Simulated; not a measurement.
## Single-point calculation of CH$_{7}$AlO$_{3}$

CH$_{7}$AlO$_{3}$, computed with RKS PBE0-D4/def2-TZVPP.

The geometry is the product side of a reaction. The reaction was set up to form Al1–O6 and H2–H5 and to break Al1–H2 and H5–O6 (atoms counted from 1 in the order of the input); sticks are drawn by distance alone. The geometry comes from this level: PBE0-D4/def2-TZVP.

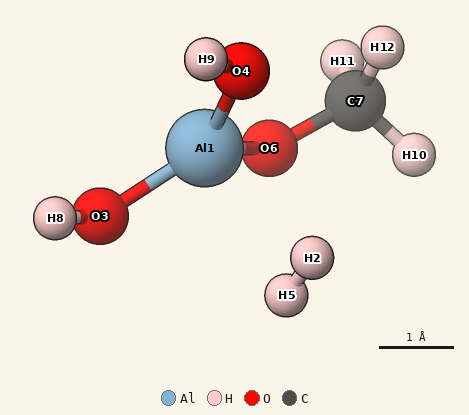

*The structure (ball-and-stick view, seen at a tilt; atoms are numbered from 1 in the order of the input). Sticks mark near contacts.*

Bond lengths as drawn: Al–O 1.68 to 1.70 Å, C–H 1.10 Å, C–O 1.40 Å, H–H 0.75 Å and H–O 0.95 Å.

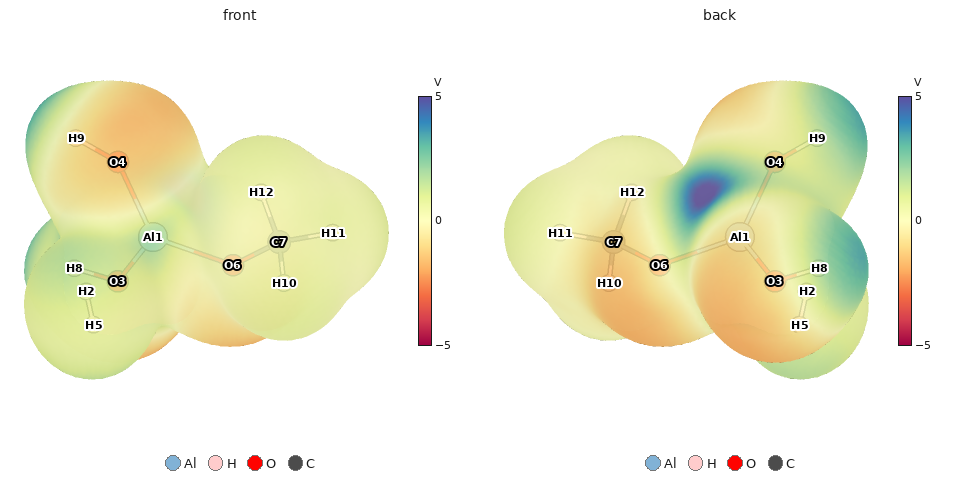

*The electrostatic potential painted on the density surface at 0.004 e/bohr³, seen at a tilt and from behind; red is negative and blue positive.*

A positive charge is drawn to the negative regions and a negative charge to the positive ones.

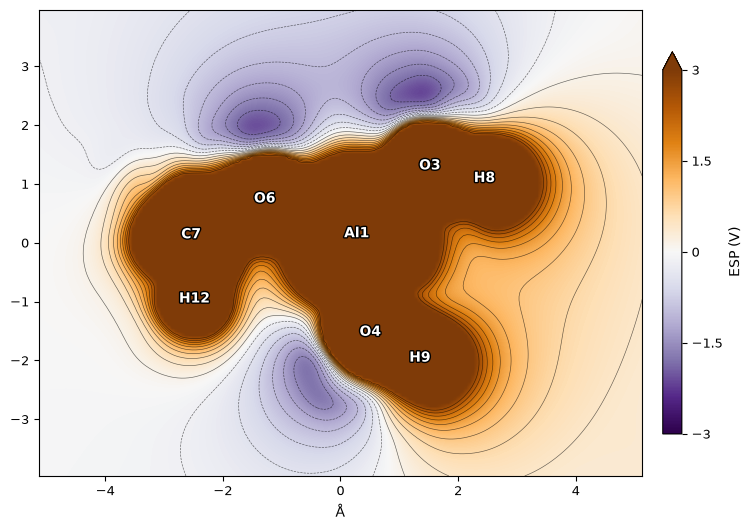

*Electrostatic potential on the plane of atoms Al1, O3 and H8.*

The section cuts through Al, O, C and H sites.

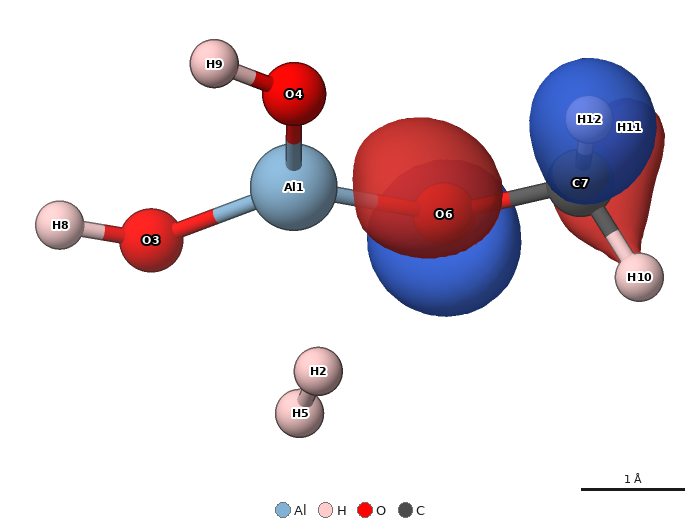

*One frontier orbital at ±0.2 Å⁻³ᐟ² (red and blue are the two phases), seen at a tilt.*

The HOMO−1, at −8.12 eV.

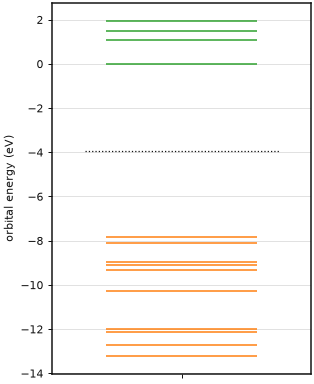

*Orbital energies near the frontier; the dotted line parts filled from empty levels, and levels within 0.02 eV of each other stand side by side.*

Highest filled −7.84 eV, lowest empty −0.01 eV, 7.83 eV apart.

The input that produced these results follows, with the program's output.

### Input
```yaml
crystal:
  periodic: [false, false, false]
  atoms:
    - {symbol: Al, position_ang: [-0.592789, -0.608467, 0.045630]}
    - {symbol: H, position_ang: [-0.130004, 0.522546, 2.095430]}
    - {symbol: O, position_ang: [-0.884650, -2.163568, 0.642482]}
    - {symbol: O, position_ang: [-1.753896, 0.622069, -0.074934]}
    - {symbol: H, position_ang: [0.250457, -0.111173, 2.236883]}
    - {symbol: O, position_ang: [0.918223, -0.335094, -0.627980]}
    - {symbol: C, position_ang: [1.513058, 0.769461, -1.241775]}
    - {symbol: H, position_ang: [-1.722683, -2.456617, 0.991510]}
    - {symbol: H, position_ang: [-2.669718, 0.541195, 0.179730]}
    - {symbol: H, position_ang: [2.350490, 1.135227, -0.636633]}
    - {symbol: H, position_ang: [1.909616, 0.484310, -2.222114]}
    - {symbol: H, position_ang: [0.811895, 1.600012, -1.388226]}
basis:
  gaussian: {orbitals: def2-TZVPP}
hamiltonian: {xc: pbe0, dispersion: d4}
output: {orbitals: {seedname: orbitals}}
```

Launched with:
```bash
dft run in.yaml --threads 8 --pin off --events-out ev --progress --plain --max-ram 19148MiB
```

### The program's output
```
Functional definition: PBE0
  name "PBE0"
  cite "Adamo & Barone, J. Chem. Phys. 110, 6158 (1999) doi:10.1063/1.478522"
  cite "Perdew, Burke & Ernzerhof, Phys. Rev. Lett. 77, 3865 (1996) doi:10.1103/PhysRevLett.77.3865"
  parent pbe
  parameter a = 0.25
  parameter kappa = 0.804
  parameter beta = 0.06672455060314922
  exchange = (1 - a)*pbe_x(kappa = kappa, mu = beta*pi^2/3) + a*exact_x
  correlation = pbe_c(beta = beta)
1346 factors; their error is unknown
mean field evaluation 1: about -13870.5334 eV, gradient 9.4e1 eV
mean field evaluation 2: about -13845.9852 eV, gradient 1.5e2 eV
mean field evaluation 4: about -13885.0315 eV, gradient 6.0e0 eV
mean field evaluation 8: about -13885.1148 eV, gradient 4.0e-1 eV
mean field evaluation 16: about -13885.1150 eV, gradient 3.7e-5 eV
mean field -13885.11499776 eV, -510.2685644986 hartree, gradient 3.7e-5 eV, S^2 0.000000; 0 other end points of the search recorded, 0 dependent functions left out
reference -13885.11503522 eV, -510.2685658755 hartree; 25, 25 occupied and 239, 239 virtual orbitals, 1346 factors
Total energy: -13885.28571894 eV, -510.2748383862 hartree
```

### Key numbers

```tsv
quantity	value
outcome	converged
total energy	−13885.2857 eV
mean-field energy	−13885.1150 eV
dispersion energy	−0.1707 eV
SCF solution under orbital rotations	stable
HOMO	−7.84 eV
LUMO	−0.01 eV
hardware	8 threads of Intel Xeon @ 2.50GHz, 31 GiB of memory available, shared host
wall time	1.6 s (CPU time 10 s)
peak memory	0.64 GiB
```
